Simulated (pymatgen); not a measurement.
# Sr₂CuCO₅ in two crystal structures

Sr₂CuCO₅ is shown here in two structures: tetragonal I4̄ with a = 7.878 Å and c = 15.311 Å, and orthorhombic Pmm2 with a = 3.705 Å, b = 7.583 Å and c = 4.351 Å; both cells were computed by DFT. Both patterns are computed, not measured: kinematic X-ray intensities for Cu Kα radiation (1.5418 Å) from 2° to 35°, with the atoms at rest and neutral spherical atoms. Lines under 1 % of the strongest are left out.

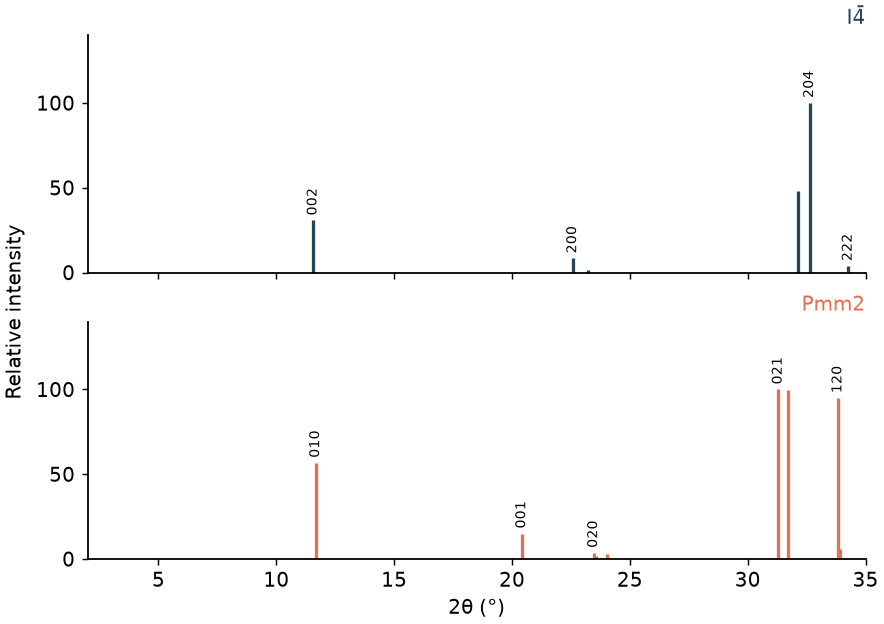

A line at 32.62° (100 %) points to I4̄: Pmm2 has none within 0.6° of it. A line at 31.29° (100 %) points to Pmm2: I4̄ has none within 0.6° of it. The I4̄ form takes 13.2 Å³ an atom, the Pmm2 form 13.6 Å³. The simulation doesn't tell which of the two is stable.

Run times and hardware (pymatgen, X-ray powder pattern, Sr2CuCO5): 2 runs, 1.1 to 1.6 s each, on 1 thread of Intel Xeon 6975P-C (Granite Rapids), shared host.
